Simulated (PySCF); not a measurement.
**CH6Si (methylsilane): a chain of runs**

Wanted: a structure relaxation (HF/cc-pV(D+d)Z), then the harmonic vibrations, then the energy (CCSD(T)/cc-pV(D+d)Z), then ionisation energies (EOM-CCSD/ma-def2-TZVP) of CH6Si (methylsilane). Input form: a Python script.

The results are computed with PySCF 2.14.0.

**Measured values to compare with.**

NIST CCCBDB quotes, for the gas: dipole moment 0.74 D.

The runs below are set against these values where they give the same quantity.

### Step 1. Starting point

CH6Si has 8 atoms, charge 0, and is taken as a singlet. SMILES: `C[SiH3]`. All atoms were displaced at random from a relaxed shape. The run starts from this shape.

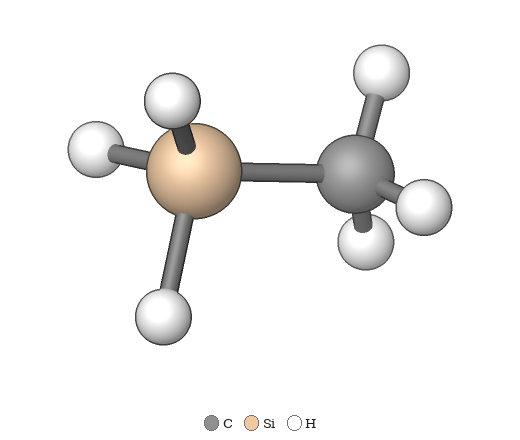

Viewed from a chosen angle; carbon grey, silicon light orange, hydrogen white.

### Step 2. A geometry optimisation at HF/cc-pV(D+d)Z (density fitting with cc-pvqz-jkfit) (run 1)

The input, input.py:

```python
# C[SiH3]
from pyscf import gto
from pyscf.geomopt.geometric_solver import kernel as optimise

mol = gto.M(
    atom='''
C     -0.181452     0.230877    -0.937121
Si     0.309529    -0.155940     0.836254
H     -1.309125     0.086183    -1.195630
H      0.275911    -0.397379    -1.607199
H      0.038796     1.360121    -1.189666
H     -0.625341     0.592113     1.755751
H      1.678161    -0.137742     1.243592
H     -0.169580    -1.680546     1.101084
''',
    basis='cc-pv(d+d)z',
    verbose=3,
    max_memory=1860,
)

mf = mol.RHF()
mf = mf.density_fit(auxbasis='cc-pvqz-jkfit')
converged, mol_eq = optimise(mf, maxsteps=100)
print('converged:', converged)
print(mol_eq.tostring())

mf.reset(mol_eq)
mol = mol_eq
mf.kernel()
energy = mf.e_tot
print('E(%s) = %.9f' % ('HF', energy))
```

Started as:

```
$ OMP_NUM_THREADS=1 python input.py
```

Log:

```text
maxiter                   100
[... 44 lines left out ...]
> Will converge when all 5 criteria are reached:
[... 18 lines left out ...]
converged SCF energy = -330.274775262472
[... 20 lines left out ...]
converged SCF energy = -330.298421782781
[... 41 lines left out ...]
converged SCF energy = -330.299062932891
[... 41 lines left out ...]
converged SCF energy = -330.299075933359
[... 32 lines left out ...]
Converged! =D
[... 1 line left out ...]
converged: True
C          -0.20169071        0.23584835       -0.93548028
Si          0.18545387       -0.23654741        0.84355407
H          -1.26698987        0.11236798       -1.14734184
[... 4 lines of this table left out ...]
H          -0.17015592       -1.65469166        1.09483335
converged SCF energy = -330.299076199222
E(HF) = -330.299076199
```

Wall time 11 s (1 thread of Intel Xeon at 2.70GHz, shared host); peak memory 0.19 GiB.

Step by step:

```
step  energy from the first frame kept (eV)  largest force (eV/Å)
   0                                 0.0000                4.5746
   1                                -0.6435                0.3054
   2                                -0.6587                0.1545
   3                                -0.6609                0.0551
   4                                -0.6612                0.0266
   5                                -0.6613                0.0094
   6                                -0.6613                0.0017
```

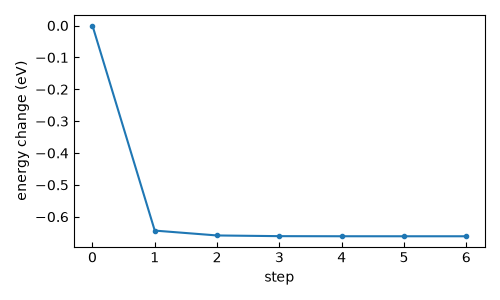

Energy along the run.

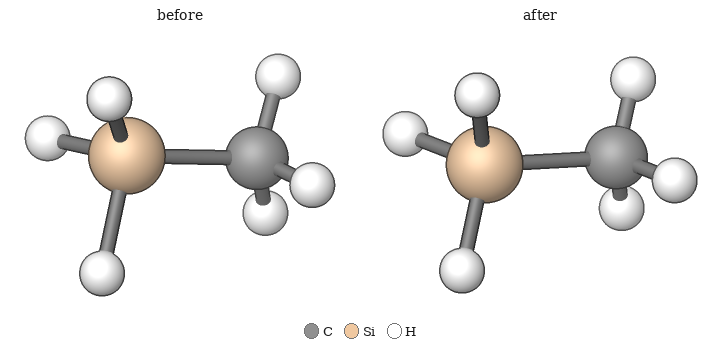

Before and after, at one scale.

After the run. Bond lengths: C1–Si2 1.881 Å, C1–H3 1.093 Å, C1–H4 1.093 Å, C1–H5 1.093 Å, Si2–H6 1.484 Å, Si2–H7 1.484 Å, Si2–H8 1.483 Å. Some angles: C1–Si2–H6 110.6°, C1–Si2–H7 110.5°, C1–Si2–H8 110.5°, Si2–C1–H3 110.8°, Si2–C1–H4 110.8°, Si2–C1–H5 110.8°, H6–Si2–H7 108.4°, H6–Si2–H8 108.4°, H7–Si2–H8 108.4°, H3–C1–H4 108.1°.

### Step 3. Vibrational wavenumbers at HF/cc-pV(D+d)Z (density fitting with cc-pvqz-jkfit) (run 2)

The input, run.py:

```python
# C[SiH3]
import numpy
from pyscf import gto, scf, symm
from pyscf.hessian import thermo

system = gto.M(
    atom='''
C   -0.262792   0.320658  -1.207577
Si   0.124353  -0.151737   0.571457
H   -1.327998   0.197127  -1.419463
H    0.297316  -0.306136  -1.906620
H    0.002596   1.363561  -1.399289
H   -0.643946   0.697361   1.514602
H    1.569873   0.024993   0.854326
H   -0.231380  -1.569853   0.822815
''',
    verbose=3,
    max_memory=1860,
    basis='cc-pv(d+d)z',
)

hf = scf.RHF(system)
hf = hf.density_fit(auxbasis='cc-pvqz-jkfit')
hf.kernel()

e_final = hf.e_tot
print(f'total energy: {e_final:.8f} hartree')
hess = hf.Hessian().kernel()
modes = thermo.harmonic_analysis(system, hess)
print('frequencies (1/cm)', numpy.round(modes['freq_wavenumber'], 1))
symm.geom.TOLERANCE = 1e-3  # for the symmetry number
th = thermo.thermo(hf, modes['freq_au'], 1200, 101325)
thermo.dump_thermo(system, th)
```

Started as:

```
$ OMP_NUM_THREADS=1 python run.py
```

Log:

```text
converged SCF energy = -330.299076187563
total energy: -330.29907619 hartree
frequencies (1/cm) [ 213.2  551.   551.3  719.4  946.8  947.  1027.3 1034.  1034.  1392.1
 1554.9 1555.  2295.1 2295.1 2308.9 3170.  3253.8 3255. ]
temperature 1200.0000 [K]
pressure 101325.00 [Pa]
Rotational constants [GHz] 56.20100 10.85887 10.85875
Symmetry number 3
Zero-point energy (ZPE) 0.06403 [Eh]   168100.158 [J/mol]
                           tot       elec      trans        rot        vib
Entropy [J/mol/K]       395.465      0.000    185.479     97.815    112.171
Cv [J/mol/K]            135.041      0.000     12.472     12.472    110.098
Cp [J/mol/K]            143.356      0.000     20.786     12.472    110.098
Internal energy [J/mol]                     14966.028  14966.028 241846.001
Internal energy [Eh]   -330.19556  -330.29908
Enthalpy [J/mol]                            24943.380  14966.028 241846.001
Enthalpy [Eh]          -330.19176
Gibbs free energy [J/mol]                  -197631.097 -102412.444 107240.741
Gibbs free energy [Eh] -330.37251
```

Run time: 26 s. Hardware: 1 thread of Intel Xeon at 2.70GHz, shared host; peak memory 0.48 GiB.

### Step 4. The energy at CCSD(T)/cc-pV(D+d)Z (sfX2C) (run 3)

The input, calc.py:

```python
# C[SiH3]
from pyscf import gto, scf, cc

molecule = gto.M(
    atom='''
C     -0.201691     0.235848    -0.935480
Si     0.185454    -0.236547     0.843554
H     -1.266990     0.112368    -1.147342
H      0.358293    -0.390885    -1.634489
H      0.063701     1.278797    -1.127161
H     -0.582698     0.612592     1.786808
H      1.630986    -0.059795     1.126342
H     -0.170156    -1.654692     1.094833
''',
    basis='cc-pv(d+d)z',
    verbose=4,
    max_memory=1860,
    charge=0,
    spin=0,
)

mf = scf.RHF(molecule)
mf = mf.x2c()
mf.kernel()

mycc = cc.CCSD(mf)
mycc.kernel()
e_t = mycc.ccsd_t()
etot = mycc.e_tot + e_t
print('E = %.10f Eh' % etot)
```

Started as:

```
$ OMP_NUM_THREADS=1 python calc.py
```

Log:

```text
PySCF version 2.14.0

[... 64 lines left out ...]
converged SCF energy = -330.855315587109
[... 11 lines left out ...]
Init t2, MP2 energy = -331.158080560662  E_corr(MP2) -0.302764973552566
[... 11 lines left out ...]
CCSD converged
[... 2 lines left out ...]
E = -331.2087364109 Eh
```

Wall time 17 s (1 thread of Intel Xeon at 2.70GHz, shared host); peak memory 0.3 GiB.

### Step 5. Ionisation energies at EOM-CCSD/ma-def2-TZVP (root kind ip) (run 4)

The input, run.py:

```python
import numpy
from pyscf import gto, scf, cc

molecule = gto.Mole()
molecule.atom = [
    ('C', (-0.201691, 0.235848, -0.935480)),
    ('Si', (0.185454, -0.236547, 0.843554)),
    ('H', (-1.266990, 0.112368, -1.147342)),
    ('H', (0.358293, -0.390885, -1.634489)),
    ('H', (0.063701, 1.278797, -1.127161)),
    ('H', (-0.582698, 0.612592, 1.786808)),
    ('H', (1.630986, -0.059795, 1.126342)),
    ('H', (-0.170156, -1.654692, 1.094833)),
]
molecule.charge = 0
molecule.verbose = 4
molecule.basis = 'ma-def2-tzvp'
molecule.max_memory = 1860
molecule.build()

myscf = scf.RHF(molecule)
myscf.kernel()

mycc = cc.CCSD(myscf)
mycc.kernel()
e_tot = mycc.e_tot
print('E(%s) = %.9f' % ('EOM-CCSD', e_tot))

e, vec = mycc.ipccsd(nroots=2)
roots = numpy.atleast_1d(e) * 27.211386
print('EOM-IP-CCSD roots (eV)')
for i, w in enumerate(roots, 1):
    print('%3d %10.4f' % (i, w))
```

Started as:

```
$ OMP_NUM_THREADS=1 python run.py
```

Log:

```text
PySCF version 2.14.0

[... 60 lines left out ...]
converged SCF energy = -330.319972109785
[... 11 lines left out ...]
Init t2, MP2 energy = -330.742708580493  E_corr(MP2) -0.422736470707466
[... 9 lines left out ...]
CCSD converged
[... 3 lines left out ...]
******** <class 'pyscf.cc.eom_rccsd.EOMIP'> ********
max_space = 20
max_cycle = 50
conv_tol = 1e-07
partition = None
EOM-CCSD root 0 E = 0.4298605942960189  qpwt = 0.954046  conv = True
EOM-CCSD root 1 E = 0.4475969830394796  qpwt = 0.950798  conv = True
EOM-IP-CCSD roots (eV)
  1    11.6971
  2    12.1797
```

It took 67 s on 1 thread of Intel Xeon at 2.70GHz, shared host; peak memory 1.4 GiB.

### Step 6. Outcome

| quantity | value |
| --- | --- |
| run 1, HF/cc-pV(D+d)Z: total energy at the end | -330.29908 Eh |
| run 1, HF/cc-pV(D+d)Z: dipole moment | 0.72 D |
| run 1, HF/cc-pV(D+d)Z: HOMO energy | -12.36 eV |
| run 1, HF/cc-pV(D+d)Z: LUMO energy | 4.28 eV |
| run 1, HF/cc-pV(D+d)Z: HOMO–LUMO gap | 16.64 eV |
| run 2, HF/cc-pV(D+d)Z: lowest harmonic wavenumber | 213 cm⁻¹ |
| run 2, HF/cc-pV(D+d)Z: highest harmonic wavenumber | 3255 cm⁻¹ |
| run 2, HF/cc-pV(D+d)Z: zero-point energy | 168.1 kJ/mol |
| run 2, HF/cc-pV(D+d)Z: ideal-gas entropy at 1200 K (symmetry number 3 as used) | 94.5 cal/(mol K) |
| run 3, CCSD(T)/cc-pV(D+d)Z: total energy | -331.20874 Eh |
| run 3, CCSD(T)/cc-pV(D+d)Z: dipole moment (Hartree–Fock density) | 0.72 D |
| run 3, CCSD(T)/cc-pV(D+d)Z: HOMO energy (Hartree–Fock orbitals) | -12.35 eV |
| run 3, CCSD(T)/cc-pV(D+d)Z: LUMO energy (Hartree–Fock orbitals) | 4.28 eV |
| run 3, CCSD(T)/cc-pV(D+d)Z: HOMO–LUMO gap (Hartree–Fock orbitals) | 16.63 eV |
| run 3, CCSD(T)/cc-pV(D+d)Z: correlation energy | -353.4 mEh |
| run 3, CCSD(T)/cc-pV(D+d)Z: (T) correction | -7.67 mEh |
| run 3, CCSD(T)/cc-pV(D+d)Z: T1 diagnostic | 0.007 |
| run 4, EOM-CCSD/ma-def2-TZVP: ground-state or mean-field energy | -330.78561 Eh |
| run 4, EOM-CCSD/ma-def2-TZVP: dipole moment (Hartree–Fock density) | 0.72 D |
| run 4, EOM-CCSD/ma-def2-TZVP: HOMO energy (Hartree–Fock orbitals) | -12.38 eV |
| run 4, EOM-CCSD/ma-def2-TZVP: LUMO energy (Hartree–Fock orbitals) | 1.22 eV |
| run 4, EOM-CCSD/ma-def2-TZVP: HOMO–LUMO gap (Hartree–Fock orbitals) | 13.60 eV |
| run 4, EOM-CCSD/ma-def2-TZVP: correlation energy | -465.6 mEh |
| run 4, EOM-CCSD/ma-def2-TZVP: T1 diagnostic | 0.008 |
| run 4, EOM-CCSD/ma-def2-TZVP: first ionisation energy | 11.70 eV |

**Reading.** The optimisation (run 1, HF/cc-pV(D+d)Z) took 6 steps and changed the energy by -0.661 eV. All 18 modes (run 2, HF/cc-pV(D+d)Z) are real, so the shape is a minimum at this level. At HF/cc-pV(D+d)Z: The measured dipole moment is 0.74 D (NIST CCCBDB); the computed value is 0.02 D (2.3 %) too low. The triples (run 3, CCSD(T)/cc-pV(D+d)Z) make up 2.2 % of the correlation energy. Mulliken charges (run 4, EOM-CCSD/ma-def2-TZVP) of the mean-field density run from -0.49 on C1 to +0.32 on Si2.
